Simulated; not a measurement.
**FeClO: muon sites and local fields**

Aim: the sites at which an implanted muon comes to rest in FeClO, and what a muon-spin experiment would see there. The muon is a hydrogen atom in the runs.

Program: an electronic-structure code. Level of theory: DFT, PBE+U, plane-wave PAW, PAW set soft_2, collinear spin, scalar-relativistic. Results are calculated unless marked as measured.

The database entry behind the starting cell differs from later determinations by our own check (an axis about 3.3 % short against later determinations), so it need not match the best structure at ambient conditions.

### Step 1. The structure

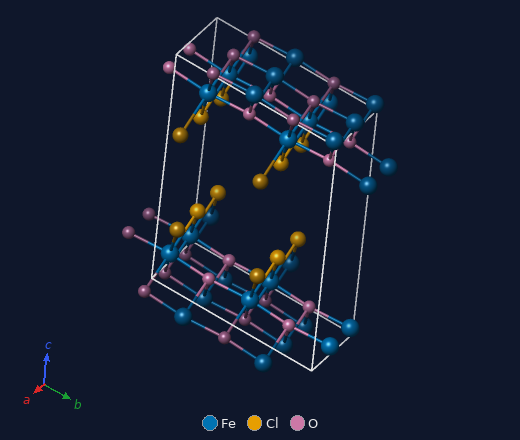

Start, viewed slightly off an axis; iron blue, chlorine orange, oxygen pink. Some periodic images of atoms are drawn too.

The magnetic order is assumed, not searched for: a collinear antiferromagnetic pattern that fits the cell.

### Step 2. The host

The host is run first, to get the moments from which the muon runs start.

File input.yaml:

```yaml
crystal:
  lattice:
    - [-6.6, 0.0, 0.0]
    - [0.0, 7.5, 0.0]
    - [3.3, -3.75, -7.65]
  atoms:
    - { symbol: Fe, position: [0.7985, 0.5485, 0.097], spin: 5.0 }
    - { symbol: Fe, position: [0.7985, 0.0485, 0.097], spin: -5.0 }
    - { symbol: Fe, position: [0.2985, 0.5485, 0.097], spin: 5.0 }
    - { symbol: Fe, position: [0.2985, 0.0485, 0.097], spin: -5.0 }
    - { symbol: Fe, position: [0.4515, 0.2015, 0.903], spin: 5.0 }
    - { symbol: Fe, position: [0.4515, 0.7015, 0.903], spin: -5.0 }
    - { symbol: Fe, position: [0.9515, 0.2015, 0.903], spin: 5.0 }
    - { symbol: Fe, position: [0.9515, 0.7015, 0.903], spin: -5.0 }
    - { symbol: Cl, position: [0.1525, 0.6525, 0.305] }
    - { symbol: Cl, position: [0.1525, 0.1525, 0.305] }
    - { symbol: Cl, position: [0.6525, 0.6525, 0.305] }
    - { symbol: Cl, position: [0.6525, 0.1525, 0.305] }
    - { symbol: Cl, position: [0.0975, 0.0975, 0.695] }
    - { symbol: Cl, position: [0.0975, 0.5975, 0.695] }
    - { symbol: Cl, position: [0.5975, 0.0975, 0.695] }
    - { symbol: Cl, position: [0.5975, 0.5975, 0.695] }
    - { symbol: O, position: [0.4585, 0.9585, 0.917] }
    - { symbol: O, position: [0.4585, 0.4585, 0.917] }
    - { symbol: O, position: [0.9585, 0.9585, 0.917] }
    - { symbol: O, position: [0.9585, 0.4585, 0.917] }
    - { symbol: O, position: [0.7915, 0.7915, 0.083] }
    - { symbol: O, position: [0.7915, 0.2915, 0.083] }
    - { symbol: O, position: [0.2915, 0.7915, 0.083] }
    - { symbol: O, position: [0.2915, 0.2915, 0.083] }
magnetization:
  spin_polarized: true
kpoints:
  mp_grid: { grid: [2, 2, 2] }
scf:
  lower_state_search: "off"
  occupations: { method: fermi_dirac, width: 0.05 }
hamiltonian:
  xc: pbe
  hubbard: [{ species: Fe, l: d, u_eff: 4 }]
output:
  efg:
    contact_densities: true
    quadrupole_moments_barn: { Cl: -0.08112, O: -0.02558 }
  forces: true
```

Run with:

```sh
dft run input.yaml --threads 4 --pin off --max-ram 8192MiB --backend cpu --events-out ev --progress --plain --runs-dir out
```

Numbers of over 12 decimals in the logs are rounded to 6 here.

Log:

```text
[...]
Engine: dft, aarch64-unknown-linux-gnu
Pseudopotentials: kind: paw
Pseudopotential: Fe, paw, valence charge 16, recommended cutoff 420 eV (normal), Fe.paw
Pseudopotential: Cl, paw, valence charge 7, recommended cutoff 420 eV (normal), Cl.paw
Pseudopotential: O, paw, valence charge 6, recommended cutoff 420 eV (normal), O.paw
Functional definition: PBE
  parameter kappa = 0.804
  parameter beta = 0.066725
  exchange = pbe_x(kappa = kappa, mu = beta*pi^2/3)
  correlation = pbe_c(beta = beta)
Crystal: 24 atoms, lattice volume = 378.675 Å³
Basis set: ecut = 420 eV, 7407 PW (Γ), exchange–correlation on 90×108×128 points (8 copies of the dense FFT grid, shifted against one another)
Bands: 164, of which v1, the nominal top of the filled ones, is band 116 counted from 1 (115 counted from 0)
Symmetry: 8 space group operations
[...]
atom   6  Fe     0.00000000    -0.06063674     0.68497753
  atom   7  Fe     0.00000000    -0.06063674     0.68497753
  atom   8  Fe     0.00000000    -0.06063674     0.68497753
[...]
atom  21  O     -0.00000000    -0.14978556     1.20703699
  atom  22  O      0.00000000    -0.14978556     1.20703699
  atom  23  O     -0.00000000    -0.14978556     1.20703699
  atom  24  O      0.00000000    -0.14978556     1.20703699
  max |Σ_I F_I| component: 8.88e-16 eV/Å
--- PAW observables at the nuclei: V_zz in 10²¹ V/m², potentials from the cell's mean, atoms counted from 1 ---
[...]
atom   7  Fe V_zz =    -9.825315   η = 0.2460   by run symmetry: allowed
            electrostatic potential = -3199.164593 V   contact ρ = 100571.278562 e/Å³   contact ρ_s (e/Å³): all electrons -3.577941, valence +6.294554
  atom   8  Fe V_zz =    -9.825315   η = 0.2460   by run symmetry: allowed
            electrostatic potential = -3199.164593 V   contact ρ = 100571.278562 e/Å³   contact ρ_s (e/Å³): all electrons +3.577941, valence -6.294554
[...]
Occupation matrices written to <dir>
[key lines of the parts left out:]
SCF converged after 14 iterations
Magnetization: 0.0000 μB (116.0000 up, 116.0000 down)
Free energy (F): -49006.538048 eV
Fermi energy:    6.788686 eV
```

Wall time 15 s (4 threads of Arm Neoverse V2, shared host); peak memory 1.8 GiB; 54 s of CPU time.

The magnetic ions carry 3.68 μB in their spheres.

The cell carries a net spin moment of 0.00 μB and an absolute one of 36.48 μB, so the moments cancel. The largest force, 1.64 eV/Å, shows that the atoms would still move at this level, mesh and basis.

### Step 3. Start at (0.362, 0.460, 0.410), cell charge +1

The muon is put into a void, 2.26 Å from the nearest atom. The cell has one electron fewer, as for a bare positive muon.

Changes to input.yaml since step 2:

```diff
@@ -6,10 +6,10 @@
   atoms:
-    - { symbol: Fe, position: [0.7985, 0.5485, 0.097], spin: 5.0 }
-    - { symbol: Fe, position: [0.7985, 0.0485, 0.097], spin: -5.0 }
-    - { symbol: Fe, position: [0.2985, 0.5485, 0.097], spin: 5.0 }
-    - { symbol: Fe, position: [0.2985, 0.0485, 0.097], spin: -5.0 }
-    - { symbol: Fe, position: [0.4515, 0.2015, 0.903], spin: 5.0 }
-    - { symbol: Fe, position: [0.4515, 0.7015, 0.903], spin: -5.0 }
-    - { symbol: Fe, position: [0.9515, 0.2015, 0.903], spin: 5.0 }
-    - { symbol: Fe, position: [0.9515, 0.7015, 0.903], spin: -5.0 }
+    - { symbol: Fe, position: [0.7985, 0.5485, 0.097], spin: 3.7 }
+    - { symbol: Fe, position: [0.7985, 0.0485, 0.097], spin: -3.7 }
+    - { symbol: Fe, position: [0.2985, 0.5485, 0.097], spin: 3.7 }
+    - { symbol: Fe, position: [0.2985, 0.0485, 0.097], spin: -3.7 }
+    - { symbol: Fe, position: [0.4515, 0.2015, 0.903], spin: 3.7 }
+    - { symbol: Fe, position: [0.4515, 0.7015, 0.903], spin: -3.7 }
+    - { symbol: Fe, position: [0.9515, 0.2015, 0.903], spin: 3.7 }
+    - { symbol: Fe, position: [0.9515, 0.7015, 0.903], spin: -3.7 }
     - { symbol: Cl, position: [0.1525, 0.6525, 0.305] }
@@ -30,4 +30,6 @@
     - { symbol: O, position: [0.2915, 0.2915, 0.083] }
+    - { symbol: H, position: [0.36215, 0.45986, 0.41002] }
 magnetization:
   spin_polarized: true
+total_charge: 1
 kpoints:
@@ -45 +47,5 @@
   forces: true
+# [... lines on directions and stored grids left out ...]
+relax:
+  f_tol: 0.03
+  max_steps: 35
```

Log:

```text
[...]
Crystal: 25 atoms, lattice volume = 378.675 Å³
Basis set: ecut = 420 eV, 7407 PW (Γ), exchange–correlation on 90×108×128 points (8 copies of the dense FFT grid, shifted against one another)
Bands: 157, of which v1, the nominal top of the filled ones, is band 116 counted from 1 (115 counted from 0)
Symmetry: 1 space group operations
[...]
k-points: 8
[...]
Starting moments: Σ|m| = 29.6 μB on 8 of 25 sites
Starting magnetic order: compensated ferrimagnet; no operation exchanges its spin sublattices
[...]
SCF iter   1: F=—  HF=-49047.162997 eV  |F-HF|=—  |Δ(HF+E_count)|=         —  Δρ=1.81e-1 (↑1.81e-1 ↓1.81e-1)  dr2=6.23e2  dr2_m=2.58e1  M=-0.049 μB ∫|m|=15.692 μB  β_m=0.30  ethr=3.10e-3  ⟨swp⟩=6.0  Hψ=9368  notcnv=0  defer=144
[...]
spin=Collinear: Kerker preconditioning applied to the charge; magnetization (m = ρ↑ − ρ↓) channel mixes plain (no charge-response kernel on spin).
SCF iter   2: F=—  HF=-49037.145009 eV  |F-HF|=—  |Δ(HF+E_count)|=    1.00e1  Δρ=9.65e-2 (↑9.65e-2 ↓9.64e-2)  dr2=6.83e1  dr2_m=1.13e1  M=0.000 μB ∫|m|=37.272 μB  β_m=0.30  ethr=3.10e-3  ⟨swp⟩=4.0  Hψ=6321  notcnv=0  defer=320
[...]
spin-set hold released at iteration 2 (the charge has settled, or the pull on large starting moments outlasts its swing): the magnetisation degrees of freedom join the quasi-Newton model from the next iteration; the mixer history was flushed
SCF iter   3: F=—  HF=-49025.008738 eV  |F-HF|=—  |Δ(HF+E_count)|=    1.21e1  Δρ=4.23e-2 (↑4.22e-2 ↓4.23e-2)  dr2=6.54e0  dr2_m=4.54e0  M=-0.000 μB ∫|m|=35.589 μB  β_m=0.37  ethr=3.10e-3  ⟨swp⟩=3.1  Hψ=5159  notcnv=0  defer=452
[...]
SCF iter  13: F=-49027.131420 eV  HF=-49027.131423 eV  |F-HF|=3.16e-6  |Δ(HF+E_count)|=   2.41e-6  Δρ=2.34e-5 (↑2.34e-5 ↓2.20e-5)  dr2=5.81e-6  dr2_m=3.06e-7  M=-0.000 μB ∫|m|=36.422 μB  ethr=9.70e-9  ⟨swp⟩=7.8  Hψ=17071  notcnv=0
SCF 1 converged in 13 iterations: F = -49027.131420 eV  dr2 = 5.81e-6
[...]
relax step   1: F+E_penalty+E_count = -49027.13141989 eV  Δ(F+E_penalty+E_count) = +0.000e0 eV  max|allowed force component| = 2.842e0 eV/Å  Δτ_max = 0.0000 Å  (13 SCF iters, dr2 threshold 2.25e-5 eV, accepted)
[...]
relax step   2: F+E_penalty+E_count = -49030.18796577 eV  Δ(F+E_penalty+E_count) = -3.057e0 eV  max|allowed force component| = 1.582e0 eV/Å  Δτ_max = 0.1975 Å  (7 SCF iters, dr2 threshold 1.00e-4 eV, accepted)
[...]
Free energy (F): -49033.424758 eV
[...]
Internal energy: -49033.424758 eV  (E = F + TS)
E sigma→0 (E₀):  -49033.424758 eV
Entropy (-TS):   -0.000000 eV (-0.000 meV/atom)
Fermi energy:    7.078822 eV
[...]
--- Forces (eV/Å), atoms counted from 1 ---
  atom   1  Fe     0.00130967     0.00320056     0.00394395
  atom   2  Fe    -0.00214293     0.00106856    -0.00173558
  atom   3  Fe    -0.00879232     0.00365389     0.00498892
  atom   4  Fe    -0.00086560     0.00340893    -0.00220552
  atom   5  Fe    -0.00082044     0.00348808    -0.00005753
  atom   6  Fe     0.00432436    -0.00349495    -0.00313305
  atom   7  Fe    -0.00183865    -0.00060440    -0.00030911
  atom   8  Fe    -0.00017803    -0.00154339    -0.00657513
[...]
atom  22  O     -0.00260384    -0.00196324    -0.00112681
  atom  23  O     -0.00408426    -0.00637199    -0.00034522
  atom  24  O      0.00233211    -0.00090841    -0.00189236
  atom  25  H     -0.00190666     0.00567695     0.00201620
  max |Σ_I F_I| component: 1.33e-4 eV/Å
[...]
atom   5  Fe V_zz =    -3.516896   η = 0.1696   by run symmetry: allowed
[...]
atom   7  Fe V_zz =    -4.325447   η = 0.2023   by run symmetry: allowed
[...]
--- Band table (eV; the first three rows and the last of 16) ---
[...]
Occupation matrices written to <dir>
--- Relaxed structure (14 steps of the walk, 13 accepted, 0 SCFs on fresh bases) ---
  F+E_penalty+E_count = -49033.42475774 eV   max|allowed force component| = 1.058e-2 eV/Å
  atoms:
    - { symbol: Fe, position: [0.805719, 0.556119, 0.117747] }
    - { symbol: Fe, position: [0.811220, 0.061227, 0.121957] }
    - { symbol: Fe, position: [0.324444, 0.556143, 0.117820] }
    - { symbol: Fe, position: [0.323240, 0.061191, 0.121953] }
    - { symbol: Fe, position: [0.441068, 0.183548, 0.869648] }
    - { symbol: Fe, position: [0.444171, 0.689221, 0.875622] }
    - { symbol: Fe, position: [0.944761, 0.189159, 0.877039] }
    - { symbol: Fe, position: [0.949839, 0.694976, 0.887063] }
    - { symbol: Cl, position: [0.187523, 0.640376, 0.362188] }
    - { symbol: Cl, position: [0.183685, 0.211734, 0.354593] }
    - { symbol: Cl, position: [0.679026, 0.670611, 0.345125] }
    - { symbol: Cl, position: [0.679670, 0.170408, 0.346620] }
    - { symbol: Cl, position: [0.081155, 0.078258, 0.652140] }
    - { symbol: Cl, position: [0.082635, 0.581348, 0.661891] }
    - { symbol: Cl, position: [0.583642, 0.078192, 0.652132] }
    - { symbol: Cl, position: [0.591878, 0.581174, 0.661913] }
    - { symbol: O, position: [0.480495, 0.974935, 0.948515] }
    - { symbol: O, position: [0.479439, 0.475410, 0.946458] }
    - { symbol: O, position: [0.985117, 0.981346, 0.957726] }
    - { symbol: O, position: [0.986573, 0.480661, 0.960714] }
    - { symbol: O, position: [0.787586, 0.777907, 0.059239] }
    - { symbol: O, position: [0.777692, 0.272458, 0.048468] }
    - { symbol: O, position: [0.284158, 0.777915, 0.059271] }
    - { symbol: O, position: [0.283282, 0.272454, 0.048473] }
    - { symbol: H, position: [0.184130, 0.443088, 0.355703] }
[key lines of the parts left out:]
SCF converged after 7 iterations
Magnetization: -0.0000 μB (116.0000 up, 116.0000 down)
```

The job ended after 4.5 min (4 threads; peak memory 2 GiB; 18 min of CPU time).

Relaxation path:

| step | energy less that of the first step (eV) | largest force component (eV/Å) |
| --- | --- | --- |
| 1 | 0.0000 | 2.8423 |
| 2 | -3.0565 | 1.5819 |
| 3 | -4.9573 | 0.7510 |
| 4 | -5.3981 | 1.1179 |
| 5 | -6.0137 | 0.6042 |
| 6 | -6.1910 | 0.5412 |
| 7 | -6.2587 | 0.4217 |
| 8 | -6.2764 | 0.4982 |
| 9 | -6.2872 | 0.2339 |
| 10 | -6.2913 | 0.0817 |
| 11 | -6.2907 | 0.1313 |
| 12 | -6.2930 | 0.0120 |
| 13 | -6.2932 | 0.0199 |
| 14 | -6.2933 | 0.0106 |

Relaxation step 11 was tried and not accepted.

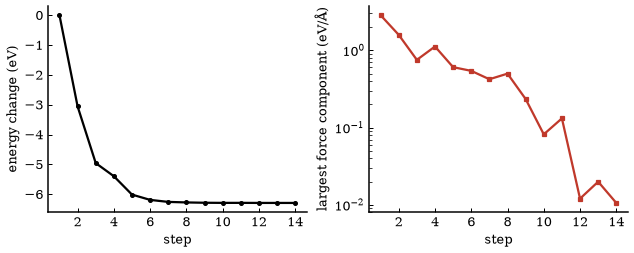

Energy and largest force along the relaxation.

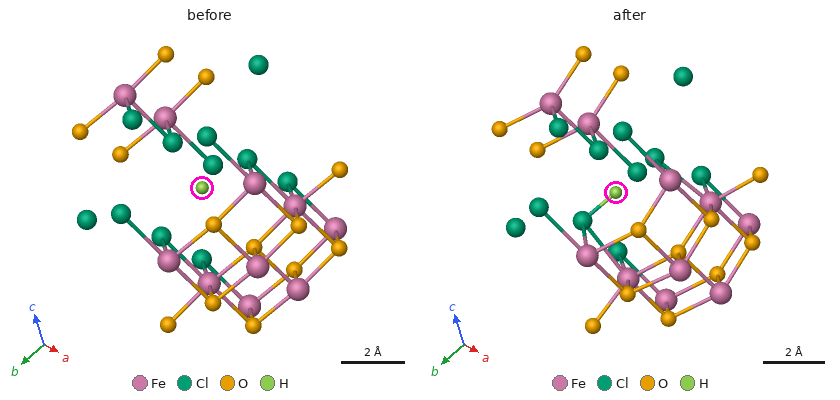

Before and after: the atoms that start within 5 Å of the centre. H25, which moves most, is ringed if it is among them. Bonds to atoms that aren't drawn are left out.

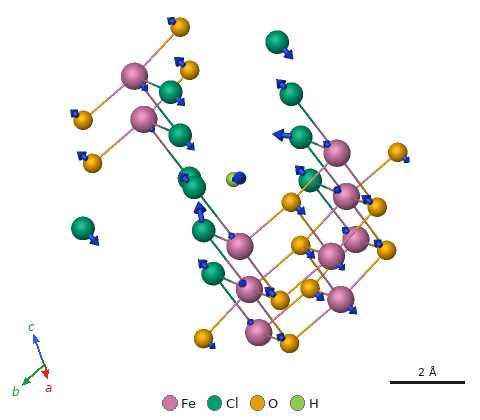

Displacements in the relaxation near the centre, exaggerated; the longest in the cell stands for 1.08 Å. Bonds to atoms that aren't drawn are left out.

The atoms that moved most (Å):

```csv
atom,dx,dy,dz,length
H25,0.996,0.078,0.416,1.082
Cl9,-0.042,-0.305,-0.437,0.535
Cl10,-0.042,0.258,-0.379,0.461
O20,-0.041,0.002,-0.334,0.337
Cl15,-0.050,0.016,0.328,0.332
Cl13,-0.034,0.016,0.328,0.330
Cl12,-0.042,-0.022,-0.318,0.322
O19,-0.041,0.019,-0.312,0.315
```

Final coordinates:

```xyz
25
Lattice="-6.6000 0.0000 0.0000 0.0000 7.5000 0.0000 3.3000 -3.7500 -7.6500" Properties=species:S:1:pos:R:3 pbc="T T T"
Fe   -4.9292    3.7293   -0.9008
Fe   -4.9516    0.0019   -0.9330
Fe   -1.7525    3.7292   -0.9013
Fe   -1.7309    0.0016   -0.9329
Fe   -0.0412   -1.8846   -6.6528
Fe   -0.0420    1.8856   -6.6985
Fe   -3.3412   -1.8702   -6.7094
Fe   -3.3416    1.8858   -6.7860
Cl   -0.0424    3.4446   -2.7707
Cl   -0.0422    0.2583   -2.7126
Cl   -3.3427    3.7354   -2.6402
Cl   -3.3420   -0.0218   -2.6516
Cl    1.6164   -1.8586   -4.9889
Cl    1.6388    1.8780   -5.0635
Cl   -1.7000   -1.8591   -4.9888
Cl   -1.7221    1.8766   -5.0636
O    -0.0412    3.7551   -7.2561
O    -0.0410    0.0164   -7.2404
O    -3.3413    3.7686   -7.3266
O    -3.3410    0.0023   -7.3495
O    -5.0026    5.6122   -0.4532
O    -4.9728    1.8617   -0.3708
O    -1.6799    5.6121   -0.4534
O    -1.7097    1.8616   -0.3708
H    -0.0414    1.9893   -2.7211
```

Nearest to the muon at the end: Cl 1.46 Å, Cl 1.73 Å, Cl 2.88 Å, O 2.89 Å, Cl 2.89 Å, O 2.89 Å. Contact field -0.002 T.

Local field by direction of the up moments, on the Cartesian axes of the input's lattice (dipolar tensor of the spin density, contact field, Lorentz field 0.000 T):

```
moments along     dipolar field (T)  |B| (T)  precession (MHz)
            x   0.027, 0.000, 0.000    0.025               3.4
            y  0.000, -0.092, 0.512    0.521              70.6
            z   0.000, 0.512, 0.066    0.516              70.0
```

The relaxation ends 252 meV an atom lower, with a largest force component of 0.011 eV/Å.

### Step 4. Start at (0.214, 0.755, 0.478), cell charge +1

The muon is put 1.34 Å from its nearest atom, a rough guess at a bonding site. The cell has one electron fewer, as for a bare positive muon.

Changes to input.yaml since step 3:

```diff
@@ -30,3 +30,3 @@
     - { symbol: O, position: [0.2915, 0.2915, 0.083] }
-    - { symbol: H, position: [0.36215, 0.45986, 0.41002] }
+    - { symbol: H, position: [0.21387, 0.75494, 0.47831] }
 magnetization:
```

Log:

```text
[...]
Crystal: 25 atoms, lattice volume = 378.675 Å³
Basis set: ecut = 420 eV, 7407 PW (Γ), exchange–correlation on 90×108×128 points (8 copies of the dense FFT grid, shifted against one another)
Bands: 157, of which v1, the nominal top of the filled ones, is band 116 counted from 1 (115 counted from 0)
Symmetry: 1 space group operations
[...]
k-points: 8
[...]
Starting moments: Σ|m| = 29.6 μB on 8 of 25 sites
[...]
SCF iter   1: F=—  HF=-49047.756253 eV  |F-HF|=—  |Δ(HF+E_count)|=         —  Δρ=1.79e-1 (↑1.77e-1 ↓1.79e-1)  dr2=6.00e2  dr2_m=2.44e1  M=0.087 μB ∫|m|=16.038 μB  β_m=0.30  ethr=3.10e-3  ⟨swp⟩=5.8  Hψ=9305  notcnv=0  defer=189
[...]
- { symbol: Fe, position: [0.942197, 0.688277, 0.880281] }
    - { symbol: Cl, position: [0.169897, 0.669108, 0.372769] }
    - { symbol: Cl, position: [0.178655, 0.169875, 0.345086] }
    - { symbol: Cl, position: [0.662591, 0.663449, 0.342412] }
    - { symbol: Cl, position: [0.676090, 0.168555, 0.344505] }
    - { symbol: Cl, position: [0.084127, 0.072715, 0.644021] }
    - { symbol: Cl, position: [0.077013, 0.567207, 0.656369] }
    - { symbol: Cl, position: [0.588931, 0.079905, 0.653705] }
    - { symbol: Cl, position: [0.583406, 0.573547, 0.655290] }
    - { symbol: O, position: [0.478121, 0.971782, 0.946274] }
    - { symbol: O, position: [0.476396, 0.470115, 0.943252] }
    - { symbol: O, position: [0.978718, 0.973675, 0.950668] }
    - { symbol: O, position: [0.984681, 0.478708, 0.962231] }
    - { symbol: O, position: [0.778780, 0.771278, 0.053159] }
    - { symbol: O, position: [0.778990, 0.270759, 0.051095] }
    - { symbol: O, position: [0.279730, 0.771261, 0.049783] }
    - { symbol: O, position: [0.277435, 0.268283, 0.044888] }
    - { symbol: H, position: [0.134197, 0.848864, 0.481260] }
[key lines of the parts left out:]
SCF converged after 9 iterations
Magnetization: -0.0000 μB (116.0000 up, 116.0000 down)
Free energy (F): -49033.296508 eV
Fermi energy:    7.061899 eV
```

The job ended after 3.9 min (4 threads; peak memory 2.1 GiB).

Relaxation path:

```
step  energy less that of the first step (eV)  largest force component (eV/Å)
   1                                   0.0000                          3.0944
   2                                  -3.0200                          1.4748
   3                                  -4.4743                          0.7132
   4                                  -4.7034                          0.7679
   5                                  -4.7864                          0.6174
   6                                  -4.8395                          0.4532
   7                                  -4.8581                          0.0590
   8                                  -4.8581                          0.0589
   9                                  -4.8613                          0.0603
  10                                  -4.8647                          0.1173
  11                                  -4.8671                          0.0492
  12                                  -4.8675                          0.0299
```

The atoms that moved most (Å):

| atom | dx | dy | dz | length |
| --- | --- | --- | --- | --- |
| H25 | 0.536 | 0.693 | -0.023 | 0.876 |
| Cl9 | 0.109 | -0.130 | -0.518 | 0.545 |
| Cl13 | -0.080 | 0.005 | 0.390 | 0.398 |
| O20 | -0.024 | -0.018 | -0.346 | 0.347 |
| Cl15 | -0.080 | 0.023 | 0.316 | 0.327 |
| Cl10 | -0.040 | -0.020 | -0.307 | 0.310 |
| Cl16 | -0.038 | -0.031 | 0.304 | 0.308 |
| Cl14 | 0.008 | -0.082 | 0.296 | 0.307 |

Final coordinates:

```xyz
25
Lattice="-6.6000 0.0000 0.0000 0.0000 7.5000 0.0000 3.3000 -3.7500 -7.6500" Properties=species:S:1:pos:R:3 pbc="T T T"
Fe   -4.9032    3.7233   -0.9062
Fe   -4.9721   -0.0366   -0.9590
Fe   -1.7538    3.7289   -0.8361
Fe   -1.6886   -0.0264   -0.9363
Fe   -0.0658   -1.9204   -6.6759
Fe   -0.0289    1.8832   -6.6673
Fe   -3.3072   -1.8999   -6.7438
Fe   -3.3136    1.8610   -6.7342
Cl    0.1088    3.6204   -2.8517
Cl   -0.0403   -0.0200   -2.6399
Cl   -3.2431    3.6918   -2.6194
Cl   -3.3253   -0.0277   -2.6355
Cl    1.5700   -1.8697   -4.9268
Cl    1.6577    1.7927   -5.0212
Cl   -1.7297   -1.8521   -5.0008
Cl   -1.6880    1.8443   -5.0130
O    -0.0329    3.7398   -7.2390
O    -0.0315   -0.0113   -7.2159
O    -3.3223    3.7376   -7.2726
O    -3.3235   -0.0181   -7.3611
O    -4.9645    5.5852   -0.4067
O    -4.9727    1.8391   -0.3909
O    -1.6819    5.5978   -0.3808
O    -1.6829    1.8438   -0.3434
H     0.7025    4.5618   -3.6816
```

Nearest to the muon at the end: Cl 1.39 Å, Cl 1.86 Å, Cl 2.97 Å, Cl 2.99 Å, Fe 3.07 Å, Cl 3.19 Å. Contact field 0.123 T.

Local field by direction of the up moments, on the Cartesian axes of the input's lattice (dipolar tensor of the spin density, contact field, Lorentz field 0.000 T):

| moments along | dipolar field (T) | \|B\| (T) | precession (MHz) |
| --- | --- | --- | --- |
| x | 0.026, 0.002, 0.051 | 0.157 | 21.2 |
| y | 0.002, -0.342, -0.614 | 0.652 | 88.3 |
| z | 0.051, -0.614, 0.316 | 0.756 | 102.5 |

The relaxation ends 195 meV an atom lower, with a largest force component of 0.030 eV/Å.

[end of part 1 of 2]

[Logs are printed without paths, hosts, clocks, repeated set-up lines and the standing remarks that a program may print on its own settings, such as how far it seeks lower states.]

[Hosts, paths, dates, database ids (printed as entryN), source tags and the programs' standing remarks are cut or masked in the printed files.]
